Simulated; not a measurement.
**SiC (Moissanite 3C): convergence and level of theory in optics**

How far do the settings move the optical read-outs of SiC (Moissanite 3C)?

Program: an electronic-structure code. Level of theory: DFT, PBE, plane-wave PAW, default files, scalar-relativistic, independent-particle optical response without local fields. Results are calculated unless marked as measured.

**Measured values to reproduce.**

For SiC, 3C (beta, cubic zinc blende) (literature average; scatter up to 0.2), “Infrared properties of SiC particles” (1999, arxiv:astro-ph/9903031) quotes earlier work: ε∞ (high-frequency dielectric constant) 6.49 [average of published experimental values; polytype label garbled in the row, 3C inferred …].

This is a report of a sequence of runs, with most program output left out.

### 1. Starting point

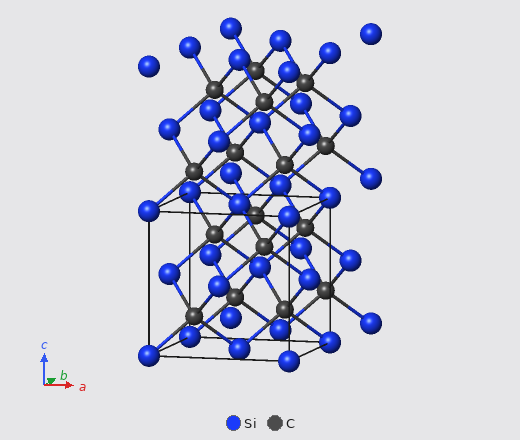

The cell as given, slightly off an axis (silicon blue, carbon dark grey). 1×2×2 cells are drawn. This picture shows the conventional cell, with its axes. Bonds to atoms that aren't drawn are left out. Some periodic images of atoms are drawn too.

### 2. Spectrum

With the density converged, the vertical transitions are summed over the zone.

Input file input.yaml:

```yaml
crystal:
  lattice:
    - [0.0, 2.179, 2.179]
    - [2.179, 0.0, 2.179]
    - [2.179, 2.179, 0.0]
  atoms:
    - { symbol: Si, position: [0.0, 0.0, 0.0] }
    - { symbol: C, position: [0.75, 0.75, 0.75] }
kpoints:
  mp_grid: { grid: [9, 9, 9] }
scf:
  occupations: { method: fixed }
hamiltonian:
  xc: pbe
  pseudopotentials: { kind: paw }
output:
  optics:
    e_range: [0, 22]
    de: 0.05
    sigma: 0.2
    nscf_kmesh: { grid: [14, 14, 14] }
    bands: { spectra_wanted_up_to: 22 }
```

Command:

```console
dft run input.yaml --threads 4 --pin off --max-ram 8192MiB --backend cpu --events-out ev --progress --plain --runs-dir out
```

Elapsed: 3.3 s, on 4 threads of AMD EPYC 7B13 (Zen 3), shared host; peak memory 0.48 GiB; 11 s of CPU time.

Read-outs, printed or worked out from the files:

```
electronic dielectric constant ε∞, mean over x, y and z (by symmetry where fewer were run) : 7.197
absorption onset, first axis (α over 10⁴ cm⁻¹, or the direct gap if that lies higher)      : 4.545 eV
main peak of Im epsilon, first axis                                                        : 6.834 eV
least direct gap on the mesh                                                               : 4.545 eV
bands summed                                                                               : 17
spectra valid up to                                                                        : 29.26 eV
program's estimate of the k-sum error in Im epsilon                                        : 0.05 %
electrons in the f-sum                                                                     : 6.856
```

The Im ε, any direction has structure finer than the step of the table below, so its rows give means over 1 eV, whole bins alone (the curve runs from 0 to 22 eV). Peaks (eV: height): 6.8: 26.1, 8.2: 15.9.

The Im ε, any direction by photon energy; means over each step:

```csv
photon energy (eV),"Im ε, any direction"
3,0
4,0.0414
5,3.17
6,11.1
7,19.7
8,12.4
9,10.3
10,5.94
11,3.60
12,2.66
13,1.91
14,1.43
15,1.17
16,0.794
17,0.533
18,0.442
19,0.335
20,0.242
21,0.196
```

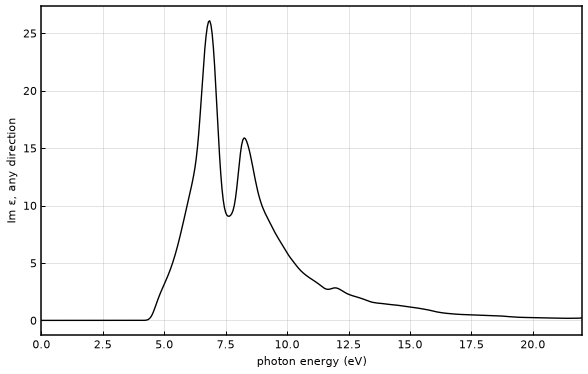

Im ε, any direction against photon energy.

### 3. Sum at the mesh points, 14×14×14

How good is the plain sum over mesh points?

Changes to input.yaml since step 2:

```diff
@@ -21,2 +21,3 @@
     nscf_kmesh: { grid: [14, 14, 14] }
+    kdotp_interpolation: "off"
     bands: { spectra_wanted_up_to: 22 }
```

Elapsed: 2 s, on 4 threads; peak memory 0.36 GiB; 6.4 s of CPU time.

Read-outs, printed or worked out from the files:

```
electronic dielectric constant ε∞, mean over x, y and z (by symmetry where fewer were run) : 7.199
spectra valid up to                                                                        : 29.89 eV
```

The sum runs over mesh points 0.18 Å⁻¹ apart with no interpolation, so peaks are partly noise of the mesh and static values carry its error.

The Im ε has structure finer than the step of the table below, so its rows give means over 1 eV, whole bins alone (the curve runs from 0 to 22 eV). Peaks (eV: height): base run 6.8: 26.1, 8.2: 15.9; sum at the mesh points, 14×14×14 6.8: 28.8, 8.3: 19.4.

The runs together. Table of Im ε by photon energy; means over each step:

```csv
photon energy (eV),base run,"sum at the mesh points, 14×14×14"
3,0,0
4,0.0414,0.0769
5,3.17,3.10
6,11.1,11.0
7,19.7,19.4
8,12.4,13.6
9,10.3,9.38
10,5.94,6.15
11,3.60,3.50
12,2.66,2.64
13,1.91,1.97
14,1.43,1.34
15,1.17,1.19
16,0.794,0.787
17,0.533,0.572
18,0.442,0.420
19,0.335,0.345
20,0.242,0.243
21,0.196,0.188
```

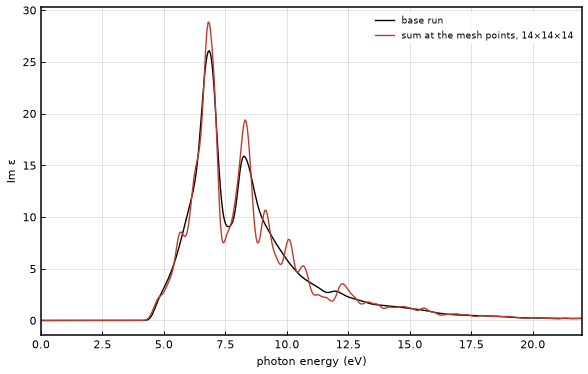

Im ε, plotted against photon energy.

ε∞ stays at 7.20 and the least direct gap stays at 4.55 eV, in 62 % of the base run's time.

### 4. Norm-conserving files

Norm-conserving potentials need a higher cutoff and treat the core region otherwise than PAW, so they check the potentials.

This step: DFT, PBE, plane waves, norm-conserving files, scalar-relativistic, independent-particle optical response without local fields.

Changes to input.yaml since step 3:

```diff
@@ -14,3 +14,3 @@
   xc: pbe
-  pseudopotentials: { kind: paw }
+  pseudopotentials: { kind: nc }
 output:
@@ -21,3 +21,2 @@
     nscf_kmesh: { grid: [14, 14, 14] }
-    kdotp_interpolation: "off"
     bands: { spectra_wanted_up_to: 22 }
```

The job ended after 5.5 s (4 threads; peak memory 0.51 GiB).

Read-outs, printed or worked out from the files:

- electronic dielectric constant ε∞, mean over x, y and z (by symmetry where fewer were run): 7.192
- absorption onset, first axis (α over 10⁴ cm⁻¹, or the direct gap if that lies higher): 4.542 eV
- main peak of Im epsilon, first axis: 6.827 eV
- least direct gap on the mesh: 4.542 eV
- spectra valid up to: 29.28 eV
- electrons in the f-sum: 6.805

The Im ε has structure finer than the step of the table below, so its rows give means over 1 eV, whole bins alone (the curve runs from 0 to 22 eV). Peaks (eV: height): base run 6.8: 26.1, 8.2: 15.9; norm-conserving files 6.8: 26.1, 8.2: 15.8.

The runs together. Im ε against photon energy; means over each step:

```csv
photon energy (eV),base run,norm-conserving files
3,0,0
4,0.0414,0.0432
5,3.17,3.20
6,11.1,11.2
7,19.7,19.6
8,12.4,12.5
9,10.3,10.2
10,5.94,5.90
11,3.60,3.56
12,2.66,2.64
13,1.91,1.90
14,1.43,1.42
15,1.17,1.16
16,0.794,0.790
17,0.533,0.531
18,0.442,0.441
19,0.335,0.335
20,0.242,0.242
21,0.196,0.196
```

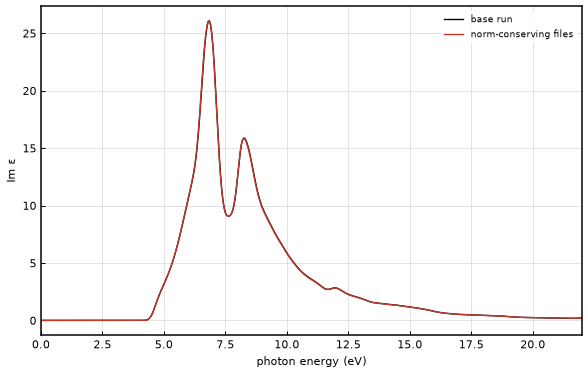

Im ε, plotted against photon energy.

ε∞ hardly moves (7.197 to 7.192), the least direct gap hardly moves (4.545 to 4.542 eV), the onset hardly moves (4.545 to 4.542 eV) and the main peak stays at 6.83 eV, at 1.6 times the base run's time.

### 5. Cost and result

Times are for 4 threads of AMD EPYC 7B13 (Zen 3), shared host. Results by setting:

```csv
no.,run,"electronic dielectric constant ε∞, mean over x, y and z (by symmetry where fewer were run)",least direct gap on the mesh (eV),time,memory (GiB)
1,spectrum,7.197,4.545,3.3 s,0.48
2,"sum at the mesh points, 14×14×14 (k not converged)",7.199,4.545,2 s,0.36
3,norm-conserving files,7.192,4.542,5.5 s,0.51
```

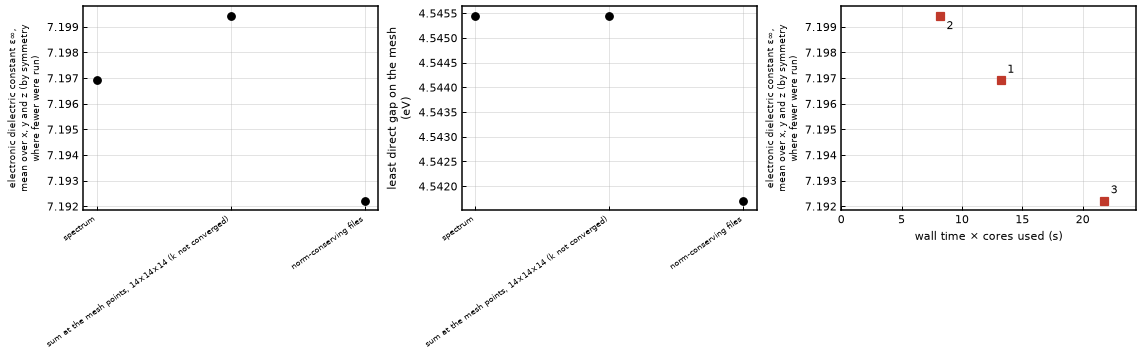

The series as plots; the last panel sets the first result against cost, with the runs numbered as in the table.

### 6. Results

| Item | Value |
| --- | --- |
| electronic dielectric constant ε∞, mean over x, y and z (by symmetry where fewer were run) (independent particles) | 7.20 |
| absorption onset, first axis (α over 10⁴ cm⁻¹, or the direct gap if that lies higher) | 4.55 eV |
| main peak of Im epsilon, first axis | 6.83 eV |

In words: ε∞ changes by under 1 % in “norm-conserving files” and “sum at the mesh points, 14×14×14”. Lines 0.2 eV wide carry a tail of absorption under the direct gap, past the threshold already at 4.40 eV. Excitons and phonon-assisted transitions are missing, and so are local fields; PBE gaps are as a rule too small, which pulls the onset down and ε∞ up. In the base run ε includes the program's bounded estimate of what the bands above those summed add.

Calculation against experiment:

| quantity | measured | PBE, no local fields |
| --- | --- | --- |
| ε∞ (mean of the tensor) | 6.49 | 7.20 (+10.9 %) |

Measured values from arxiv:astro-ph/9903031 (1999).

**Verdict.** The ε∞ is off by +10.9 %: fair agreement. The grades are ours: good and fair within 7 and 18 % for the ε∞. No cell relaxation is part of this session.

[Logs are printed without paths, hosts, clocks, repeated set-up lines and the standing remarks that a program may print on its own settings, such as how far it seeks lower states.]

[Hosts, paths, dates, database ids (printed as entryN), source tags and the programs' standing remarks are cut or masked in the printed files.]
